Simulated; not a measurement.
# Work function of Al(111): what the settings cost and change, part 2 of 2

How far do functional and pseudopotentials move the work function of Al(111), and at what cost?

Plane-wave DFT, PBE, built-in PAW (the session's first sound run).

So far, work function, upper face (eV): step 2 (slab, setting PBE, built-in PAW (420 eV)) 4.04; step 5 (RPBE) 3.96; step 6 (r2SCAN) 4.09; step 7 (PBE JTH) 4.04; step 8 (PBE norm-conserving) 4.04.

## (9) Slab

This step: plane-wave DFT, LDA, norm-conserving.

Contents of input.yaml:

```yaml
crystal:
  lattice:
    - [2.8637824638, 0.0, 0.0]
    - [1.4318912319, 2.4801083646, 0.0]
    - [0.0, 0.0, 32.0296115413]
  atoms:
    - { symbol: Al, position: [0.0, 0.0, 0.2809899829] }
    - { symbol: Al, position: [0.3333333333, 0.3333333333, 0.3539933219] }
    - { symbol: Al, position: [0.6666666667, 0.6666666667, 0.426996661] }
    - { symbol: Al, position: [0.0, 0.0, 0.5] }
    - { symbol: Al, position: [0.3333333333, 0.3333333333, 0.573003339] }
    - { symbol: Al, position: [0.6666666667, 0.6666666667, 0.6460066781] }
    - { symbol: Al, position: [0.0, 0.0, 0.7190100171] }
kpoints:
  mp_grid: { grid: [16, 16, 1] }
hamiltonian:
  xc: lda
  pseudopotentials: { kind: nc }
scf:
  occupations: { method: fermi_dirac, width: 0.1 }
  convergence: { dr2_threshold: 1.0e-09 }
efield:
  axis: 3
  dipole_correction: true
  ramp_position: 0.97
  ramp_width: 0.06
output:
  write_potential: true
  write_density: true
  volumetric_format: npy
```

The run is started by

```
$ dft run input.yaml --threads 2 --pin off --max-ram 3072MiB --backend cpu --events-out ev --progress --plain --runs-dir out
```

Numbers of over 12 decimals in the logs are rounded to 6 here.

The program printed:

```text
[...]
Crystal: 7 atoms, lattice volume = 227.490 Å³
Basis set: ecut = 598.650497 eV, 7543 PW (Γ)
Bands: 18, of which v1, the nominal top of the filled ones, is band 11 counted from 1 (10 counted from 0)
Symmetry: 6 space group operations
k-points: 30 of 256 (time reversal used)
[...]
k-point 0: bands = [... 7 lower, -1.8984, -0.1131, 1.7188, 3.5028, 4.9691, 5.7891, 6.5493, 6.5649, ... 3 higher]
  k-point 1: bands = [... 7 lower, -1.8107, -0.0253, 1.8055, 3.5884, 5.0563, 5.8806, 6.6379, 6.6563, ... 3 higher]
  k-point 2: bands = [... 7 lower, -1.5478, 0.2373, 2.0636, 3.8411, 5.3111, 6.1509, 6.8905, 6.9271, ... 3 higher]
  k-point 29: bands = [... 7 lower, -0.4051, 0.0850, 0.1388, 0.3359, 0.7750, 1.1069, 1.5569, 2.3436, ... 3 higher]
[key lines of the parts left out:]
SCF converged after 7 iterations
Free energy (F): -449.235264 eV
Fermi energy:    1.897313 eV
Dipole field:    D = -0.000000 V/Å  (p = -0.000000 e·Å, saw-weighted, corrected)
Work function:   Φ+ = 4.2096 eV   Φ− = 4.2096 eV
```

The job ended after 12 s (2 threads of Arm Neoverse V2, shared host; peak memory 0.48 GiB; 23 s of CPU time).

The work function is 4.210 eV, +0.171 eV from the run “PBE, built-in PAW (420 eV)”, at 1.4 times its CPU time.

## (10) Run, setting PBE, all layers relaxed

This step: plane-wave DFT, PBE, built-in PAW.

Changes to input.yaml since step 9:

```diff
@@ -16,4 +16,3 @@
 hamiltonian:
-  xc: lda
-  pseudopotentials: { kind: nc }
+  xc: pbe
 scf:
@@ -26,2 +25,5 @@
   ramp_width: 0.06
+relax:
+  f_tol: 0.01
+  max_steps: 40
 output:
```

The program printed:

```text
[...]
Crystal: 7 atoms, lattice volume = 227.490 Å³
Basis set: ecut = 420 eV, 4463 PW (Γ), exchange–correlation on 40×40×432 points (8 copies of the dense FFT grid, shifted against one another)
Bands: 18, of which v1, the nominal top of the filled ones, is band 11 counted from 1 (10 counted from 0)
Symmetry: 6 space group operations
[...]
atoms:
    - { symbol: Al, position: [0, 0, 0.281004] }
    - { symbol: Al, position: [0.333333, 0.333333, 0.354333] }
    - { symbol: Al, position: [0.666667, 0.666667, 0.426882] }
    - { symbol: Al, position: [0, 0, 0.500000] }
    - { symbol: Al, position: [0.333333, 0.333333, 0.573118] }
    - { symbol: Al, position: [0.666667, 0.666667, 0.645667] }
    - { symbol: Al, position: [0, 0, 0.718996] }
[key lines of the parts left out:]
SCF converged after 5 iterations
Free energy (F): -3761.839665 eV
Fermi energy:    2.095010 eV
Dipole field:    D = -0.000000 V/Å  (p = -0.000000 e·Å, saw-weighted, corrected)
Work function:   Φ+ = 4.0341 eV   Φ− = 4.0341 eV
```

Elapsed: 13 s, on 2 threads; peak memory 0.44 GiB; 26 s of CPU time.

The relaxation took 3 steps and lowered the energy by 8.8e-4 eV; the largest force on the free atoms ends at 2.7e-4 eV/Å.

The work function is 4.034 eV, -0.005 eV from the run “PBE, built-in PAW (420 eV)”, at 1.6 times its CPU time.

## (11) The series together

Times are for 2 threads of Arm Neoverse V2, shared host. Results by setting:

| no. | setting | work function, upper face (eV) | time | memory (GiB) |
| --- | --- | --- | --- | --- |
| 1 | PBE, built-in PAW (420 eV) | 4.039 | 8.6 s | 0.44 |
| 2 | LDA, built-in PAW (420 eV) | 4.207 | 8.1 s | 0.43 |
| 3 | PBEsol, built-in PAW (420 eV) | 4.098 | 7.6 s | 0.44 |
| 4 | RPBE, built-in PAW (420 eV) | 3.965 | 7.6 s | 0.44 |
| 5 | r2SCAN, built-in PAW (500 eV) | 4.086 | 16 s | 0.86 |
| 6 | PBE, JTH PAW (570 eV) | 4.041 | 12 s | 0.54 |
| 7 | PBE, norm-conserving (544 eV) | 4.042 | 11 s | 0.45 |
| 8 | LDA, norm-conserving (599 eV) | 4.210 | 12 s | 0.48 |
| 9 | PBE, all layers relaxed | 4.034 | 13 s | 0.44 |

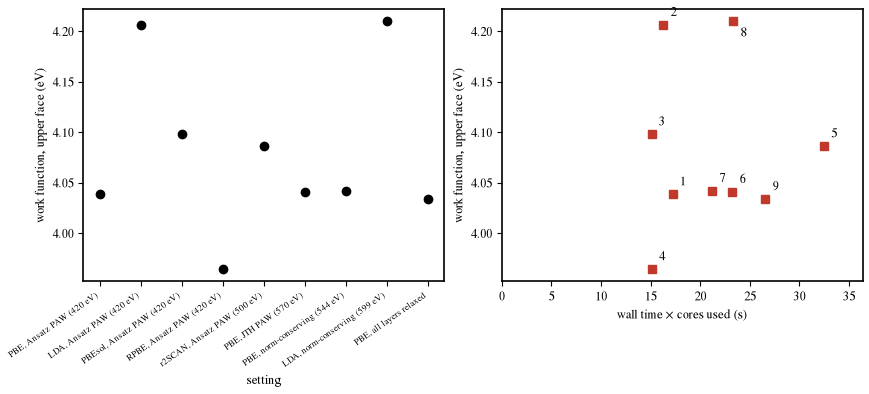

The series as plots; the last panel sets the first result against cost, with the runs numbered as in the table.

## (12) The same run with other settings

An input spoilt on purpose, to show how the run answers: it repeats the earlier run “PBE, built-in PAW (420 eV)” with efield.axis from 3 to 1, and scf.max_iter set to 100; its output block differs too.

Changes to input.yaml since step 10:

```diff
@@ -20,4 +20,5 @@
   convergence: { dr2_threshold: 1.0e-09 }
+  max_iter: 100
 efield:
-  axis: 3
+  axis: 1
   dipole_correction: true
@@ -25,5 +26,2 @@
   ramp_width: 0.06
-relax:
-  f_tol: 0.01
-  max_steps: 40
 output:
```

The program printed:

```text
Engine: dft, aarch64-unknown-linux-gnu
Pseudopotentials: kind: paw
Pseudopotential: Al, paw, valence charge 3, recommended cutoff 420 eV (normal), Al.paw
Functional definition: PBE
  parameter kappa = 0.804
  parameter beta = 0.066725
  exchange = pbe_x(kappa = kappa, mu = beta*pi^2/3)
  correlation = pbe_c(beta = beta)
Crystal: 7 atoms, lattice volume = 227.490 Å³
Basis set: ecut = 420 eV, 4463 PW (Γ)
Bands: 18, of which v1, the nominal top of the filled ones, is band 11 counted from 1 (10 counted from 0)
Symmetry: 2 space group operations
k-points: 73 of 256 (time reversal used)
Non-local potential: Al, projectors of the file, l = 0: 2, l = 1: 2, l = 2: 1
PAW form: soft (Blöchl's): semilocal exchange-correlation on the pseudo side does not see the compensation charge
PAW one-centre angular grid: Al, 110 points (default); XC on 64 Gauss nodes
Initial density: superposition of atomic densities (neutral atoms: chi_scale 0, normalization atom), corrected by the library's trained network
Initial wavefunctions: pseudopotential atomic-orbital guess
Functional: x = pbe(κ = 0.804, μ = 0.219515), c = pbe(β = 0.066725)
Error: efield: ion 0 (Al) at fractional coordinate 0.0000 along the field axis lies inside the sawtooth ramp with 2 of the planes that the density is read on at each end, [0.8700, 0.1300] — the ramp must sit in vacuum (an ion there feels the fictitious reversed slope); set or move the ramp (efield.ramp_position / ramp_width) or move the geometry
```

Run time: 0.19 s. Hardware: 2 threads; peak memory 0.31 GiB.

The input was rejected at the start.

The program's message: “Error: efield: ion 0 (Al) at fractional coordinate 0.0000 along the field axis lies inside the sawtooth ramp with 2 of the planes that the density is read on at each end, [0.8700, 0.1300] — the ramp m …”

The fault put into the input: the field along an axis without vacuum.

## (13) Results

- work function, PBE, built-in PAW (420 eV): 4.039 eV
- work function, LDA, built-in PAW (420 eV): 4.207 eV
- work function, RPBE, built-in PAW (420 eV): 3.965 eV
- work function, r2SCAN, built-in PAW (500 eV): 4.086 eV
- work function, LDA, norm-conserving (599 eV): 4.210 eV
- work function, PBE, all layers relaxed: 4.034 eV

**Reading.** PBE on the default files gives 4.04 eV, and the settings tried spread the value from 3.96 to 4.21 eV. At one geometry LDA lies 0.17 eV above PBE. The choice of pseudopotentials moves the PBE value by 0.003 eV. Relaxing the layers changes it by -0.005 eV. The ladder's slabs use the tabulated experimental lattice constant (two decimals; a low-temperature value for the alkali metals).

Calculation against experiment:

| quantity | measured | PBE, built-in PAW (420 eV) | LDA, built-in PAW (420 eV) | PBEsol, built-in PAW (420 eV) | RPBE, built-in PAW (420 eV) | r2SCAN, built-in PAW (500 eV) | LDA, norm-conserving (599 eV) | PBE, all layers relaxed |
| --- | --- | --- | --- | --- | --- | --- | --- | --- |
| work function (clean (111) face, a compiled value) (eV) | 4.32 | 4.04 (-0.28 eV) | 4.21 (-0.11 eV) | 4.10 (-0.22 eV) | 3.96 (-0.36 eV) | 4.09 (-0.23 eV) | 4.21 (-0.11 eV) | 4.03 (-0.29 eV) |

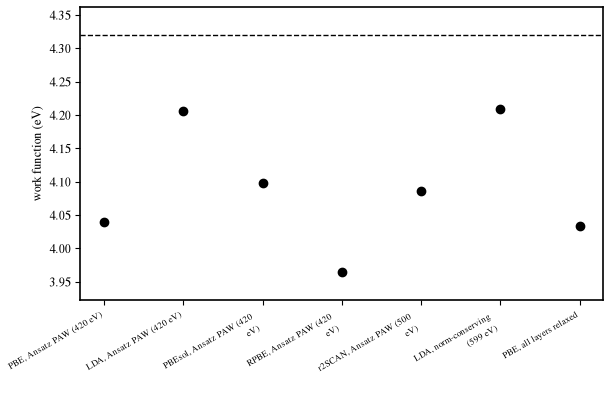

The work function by level; the dashed line is the measured value.

Measured values from arxiv:1702.08515 (2017).

**Verdict.** For the work function, of the levels listed nearest comes LDA, norm-conserving (599 eV) (-0.11 eV, good agreement) and farthest RPBE, built-in PAW (420 eV) (-0.36 eV, a clear miss). The grades are ours: good and fair within 3 and 7 % for the work function.

[Logs are printed without paths, hosts, clocks, repeated set-up lines and the standing remarks that a program may print on its own settings, such as how far it seeks lower states.]

[Hosts, paths, dates, database ids (printed as entryN), source tags and the programs' standing remarks are cut or masked in the printed files.]

[Maps of the electrostatic potential energy from the program leave out the sawtooth potential of an applied field or a dipole correction, so their vacuum need not be flat; planar profiles and work functions include it.]
